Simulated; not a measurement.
# How fast states decay through KCl, part 3 of 3

Aim: the decay constants that govern tunnelling through KCl.

PBE DFT, plane waves, PAW files (the session's first sound run).

So far, decay constant at the filling level, zone centre (Å⁻¹): step 3 (complex bands, plane (001), k-mesh 6×6×6, PBE) 0.356; step 5 (plane (110), k-mesh 8×8×8, PBE) 0.383; step 6 (plane (111), k-mesh 10×10×10, PBE) 0.386; step 9 (PBE norm-conserving, cutoff 850 eV) 0.356.

## (10) A repeat with changed settings

This step: PBE DFT, plane waves, PAW files; complex bands by layer matching along the plane's normal; changed: output.transmission.temperature = 200.0, output.transmission.e_range = [0, 2], output.transmission.de = 0.1.

This run repeats an earlier one, its twin (the complex run, plane (001)), with three settings changed (output.transmission.e_range, output.transmission.de, output.transmission.temperature; files written aside). It is meant to test what the energy window and step decide and how the leads' temperature enters. Where the input is shown as a difference, that is against the step before, not the twin.

The input, input.yaml:

```yaml
crystal:
  lattice:
    - [3.839196, 0.0, 0.0]
    - [0.0, 3.839196, 0.0]
    - [0.0, 0.0, 3.839196]
  atoms:
    - { symbol: K, position: [0.0, 0.0, 0.0] }
    - { symbol: Cl, position: [0.5, 0.5, 0.5] }
kpoints:
  mp_grid: { grid: [6, 6, 6] }
scf:
  occupations: { method: fixed }
hamiltonian:
  xc: pbe
output:
  eigenvalues: true
  transmission:
    leads: [[0, 0]]
    kpoints: [[0.0, 0.0], [0.0, -0.5], [-0.5, -0.5]]
    e_range: [0, 2]
    de: 0.1
    temperature: 200.0
```

On the command line:

```sh
> dft run input.yaml --threads 2 --pin off --max-ram 4096MiB --backend cpu --events-out ev --progress --plain --runs-dir out
```

Numbers of over 12 decimals in the logs are rounded to 6 here.

Log:

```text
[...]
Crystal: 2 atoms, lattice volume = 56.588 Å³
Basis set: ecut = 420 eV, 1141 PW (Γ)
Bands: 12, of which v1, the nominal top of the filled ones, is band 8 counted from 1 (7 counted from 0)
Symmetry: 48 space group operations
[...]
k-points: 20 of 216
[...]
SCF iter   1: F=—  HF=-2621.070151 eV  |F-HF|=—  |Δ(HF+E_count)|=         —  Δρ=3.67e-4  dr2=1.24e-4  ethr=1.77e-3  ⟨swp⟩=4.8  Hψ=1311  notcnv=0  defer=30
[...]
SCF iter   6: F=-2621.069919 eV  HF=-2621.069919 eV  |F-HF|=1.01e-9  |Δ(HF+E_count)|=   3.80e-8  Δρ=8.44e-7  dr2=2.35e-10  ethr=7.27e-11  ⟨swp⟩=4.0  Hψ=1304  notcnv=0
SCF 1 converged in 6 iterations: F = -2621.069919 eV  dr2 = 2.35e-10
[...]
transmission: 5 of 15 steps passed
transmission: 10 of 15 steps passed
transmission: 15 of 15 steps passed
SCF converged after 6 iterations
Free energy (F): -2621.069919 eV
[...]
Internal energy: -2621.069919 eV  (E = F + TS)
E sigma→0 (E₀):  -2621.069919 eV
Fermi energy:    2.135209 eV
[...]
--- Band table (eV; the first three rows and the last of 20) ---
  k-point 0: bands = [... 4 lower, -9.3085, 1.9326, 1.9326, 1.9326, 6.9326, 8.6953, 8.6953, 12.6913]
  k-point 1: bands = [... 4 lower, -9.2741, 1.4579, 1.9312, 1.9312, 7.5422, 8.9185, 9.2237, 12.5999]
  k-point 2: bands = [... 4 lower, -9.1990, 0.7022, 1.9276, 1.9276, 8.8201, 9.5266, 10.2096, 12.5226]
  k-point 19: bands = [... 4 lower, -9.4765, 0.8282, 0.8282, 0.8282, 10.9025, 10.9025, 10.9025, 11.9841]
--- Transmission ---
  basis      : 137 plane waves across, 5 finite elements along
  points     : 3, as listed
[...]
crystal 0  : K1Cl1, at the sites [0, 0], period 3.8392 Å: whole cells are its period
[...]
channels       : 0.000000e0 a spin
[...]
slowest decay  : 0.3565 /Å at (0.0000, 0.0000)
```

Run time: 9.9 s. Hardware: 2 threads of Arm Neoverse N1, shared host; peak memory 0.33 GiB; 14 s of CPU time.

Numbers from this step:

```
free energy       : -2621.0699 eV
Fermi energy      : 2.135 eV
gap on the k-mesh : 4.797 eV
```

K parallel (0, 0); values up to 1.5 1/Å, a degenerate pair printed once or twice; energies at which all values exceed this have no row. Table of Im kz of the slowest decaying states by energy, zero at the highest filled level on the SCF mesh:

```
energy (eV)  decay 1 (Å⁻¹)  decay 2 (Å⁻¹)  decay 3 (Å⁻¹)  decay 4 (Å⁻¹)
      0.000          0.155          0.843          0.942           1.38
      0.100          0.187          0.837          0.988           1.37
      0.200          0.211          0.832           1.02           1.36
      0.300          0.232          0.826           1.04           1.35
      0.400          0.249          0.821           1.06           1.34
      0.500          0.265          0.815           1.07           1.33
      0.600          0.278          0.809           1.09           1.32
      0.700          0.289          0.803           1.09           1.31
      0.800          0.300          0.797           1.10           1.30
      0.900          0.309          0.791           1.11           1.29
      1.000          0.317          0.785           1.11           1.27
      1.100          0.324          0.779           1.12           1.26
      1.200          0.330          0.772           1.12           1.25
      1.300          0.336          0.766           1.12           1.24
      1.400          0.341          0.759           1.13           1.23
      1.500          0.345          0.753           1.13           1.22
      1.600          0.348          0.746           1.13           1.21
      1.700          0.351          0.739           1.13           1.20
      1.800          0.353          0.732           1.13           1.18
      1.900          0.355          0.724           1.13           1.17
      2.000          0.357          0.717           1.13           1.16
```

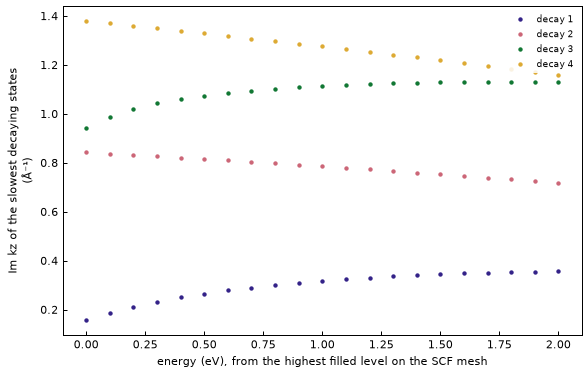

Im kz of the slowest decaying states, plotted against energy.

K parallel (0, -0.5); values up to 1.5 1/Å, a degenerate pair printed once or twice; energies at which all values exceed this have no row. Im kz of the slowest decaying states against energy, zero at the highest filled level on the SCF mesh:

| energy (eV) | decay 1 (Å⁻¹) | decay 2 (Å⁻¹) | decay 3 (Å⁻¹) | decay 4 (Å⁻¹) |
| --- | --- | --- | --- | --- |
| 0.000 | 0.00189 | 0.209 | 0.544 | 1.03 |
| 0.100 | 0.249 | 0.323 | 0.555 | 1.03 |
| 0.200 | 0.281 | 0.430 | 0.566 | 1.02 |
| 0.300 | 0.307 | 0.500 | 0.575 | 1.01 |
| 0.400 | 0.330 | 0.551 | 0.583 | 1.01 |
| 0.500 | 0.349 | 0.590 | 0.592 | 0.999 |
| 0.600 | 0.366 | 0.597 | 0.624 | 0.992 |
| 0.700 | 0.382 | 0.602 | 0.652 | 0.986 |
| 0.800 | 0.395 | 0.607 | 0.675 | 0.979 |
| 0.900 | 0.408 | 0.612 | 0.695 | 0.972 |
| 1.000 | 0.419 | 0.615 | 0.712 | 0.966 |
| 1.100 | 0.429 | 0.618 | 0.727 | 0.959 |
| 1.200 | 0.438 | 0.621 | 0.740 | 0.952 |
| 1.300 | 0.446 | 0.623 | 0.752 | 0.946 |
| 1.400 | 0.454 | 0.624 | 0.762 | 0.939 |
| 1.500 | 0.460 | 0.626 | 0.771 | 0.932 |
| 1.600 | 0.467 | 0.626 | 0.779 | 0.925 |
| 1.700 | 0.472 | 0.626 | 0.786 | 0.918 |
| 1.800 | 0.477 | 0.626 | 0.792 | 0.911 |
| 1.900 | 0.482 | 0.625 | 0.797 | 0.905 |
| 2.000 | 0.486 | 0.624 | 0.802 | 0.898 |

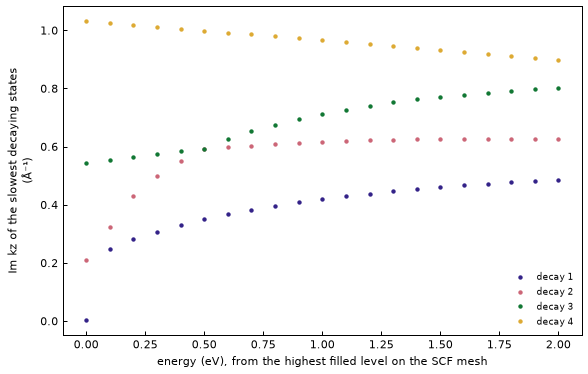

Im kz of the slowest decaying states against energy.

K parallel (-0.5, -0.5); values up to 1.5 1/Å, a degenerate pair printed once or twice; energies at which all values exceed this have no row. Im kz of the slowest decaying states against energy, zero at the highest filled level on the SCF mesh:

| energy (eV) | decay 1 (Å⁻¹) | decay 2 (Å⁻¹) | decay 3 (Å⁻¹) |
| --- | --- | --- | --- |
| 0.000 | 0.835 | 1.12 | - |
| 0.100 | 0.126 | 0.830 | 1.12 |
| 0.200 | 0.175 | 0.825 | 1.13 |
| 0.300 | 0.211 | 0.820 | 1.13 |
| 0.400 | 0.239 | 0.815 | 1.13 |
| 0.500 | 0.263 | 0.809 | 1.13 |
| 0.600 | 0.283 | 0.804 | 1.13 |
| 0.700 | 0.301 | 0.798 | 1.14 |
| 0.800 | 0.316 | 0.793 | 1.14 |
| 0.900 | 0.330 | 0.787 | 1.13 |
| 1.000 | 0.342 | 0.781 | 1.13 |
| 1.100 | 0.353 | 0.775 | 1.13 |
| 1.200 | 0.363 | 0.769 | 1.13 |
| 1.300 | 0.373 | 0.763 | 1.13 |
| 1.400 | 0.381 | 0.757 | 1.13 |
| 1.500 | 0.388 | 0.751 | 1.13 |
| 1.600 | 0.395 | 0.744 | 1.12 |
| 1.700 | 0.401 | 0.738 | 1.12 |
| 1.800 | 0.407 | 0.731 | 1.12 |
| 1.900 | 0.411 | 0.724 | 1.12 |
| 2.000 | 0.416 | 0.717 | 1.11 |

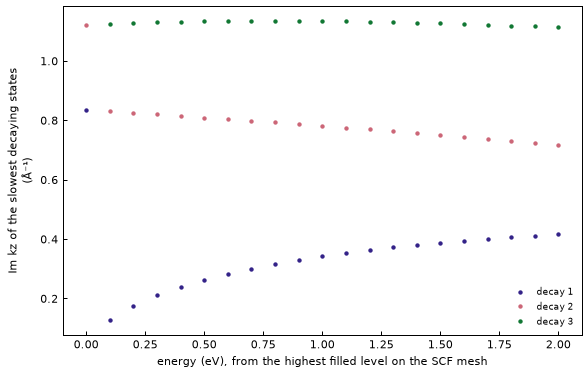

Im kz of the slowest decaying states, plotted against energy.

## (11) A check of the settings

This step: PBE DFT, plane waves, PAW files; complex bands by layer matching along the plane's normal; changed: output.transmission.bias = [0.5], scf.max_iter = 60.

This run repeats an earlier one, its twin (the complex run, plane (001)), with two settings changed (scf.max_iter, output.transmission.bias; files written aside). The setting was drawn as a possible misstep, on purpose. Where the input is shown as a difference, that is against the step before, not the twin.

input.yaml, the sections that differ from step 10:

```yaml
scf:
  occupations: { method: fixed }
  max_iter: 60
output:
  eigenvalues: true
  transmission:
    leads: [[0, 0]]
    kpoints: [[0.0, 0.0], [0.0, -0.5], [-0.5, -0.5]]
    e_range: [-1.0, 5.8]
    de: 0.11
    bias: [0.5]
# crystal, kpoints, hamiltonian: as in step 10
```

Log:

```text
Error: YAML parse error: error: line 23 column 5: unknown field `bias`, expected one of leads, temperature, e_range, de, kmesh, mesh_tolerance, kpoints, reduced_basis
  --> <input>:23:5
   |
21 |     e_range: [-1.0, 5.8]
22 |     de: 0.11
23 |     bias: [0.5]
   |     ^ unknown field `bias`, expected one of leads, temperature, e_range, de, kmesh, mesh_tolerance, kpoints, reduced_basis
```

It took 0.02 s on 2 threads; peak memory 0.05 GiB.

The program refused the input before any cycle.

The program's message: “Error: YAML parse error: error: line 23 column 5: unknown field `bias`, expected one of leads, temperature, e_range, de, kmesh, mesh_tolerance, kpoints, reduced_basis”

The change that led to it: output.transmission.bias = [0.5].

## (12) What came out

```yaml
band_gap: 4.80 eV
least_decay_constant_at_mid_gap_normal_to_001: 0.356 Å⁻¹
least_decay_constant_at_mid_gap_normal_to_110: 0.384 Å⁻¹
least_decay_constant_at_mid_gap_normal_to_111: 0.386 Å⁻¹
least_decay_constant_on_a_mesh_normal_to_001: 0.356 Å⁻¹
least_decay_constant_on_a_mesh_normal_to_111: 0.385 Å⁻¹
least_decay_constant_norm_conserving_files: 0.356 Å⁻¹
```

In words: With PBE, the slowest decay at the wavevectors tried is κ = 0.356 Å⁻¹, normal to (001). Through such a film the transmission near mid-gap falls as exp(−2κd), a factor of ten every 3.2 Å. The directions tried decay at nearly the same rate. A free electron under a barrier of half the gap would need a mass of 0.20 mₑ to decay at this rate. With norm-conserving files the gap goes from 4.80 to 4.80 eV and the decay constant, over the first 2 listed wavevectors, from 0.356 to 0.356 Å⁻¹. A semilocal functional narrows gaps, so real decay constants are likely larger.

[Logs are printed without paths, hosts, clocks, repeated set-up lines and the standing remarks that a program may print on its own settings, such as how far it seeks lower states.]

[Hosts, paths, dates, database ids (printed as entryN), source tags and the programs' standing remarks are cut or masked in the printed files.]
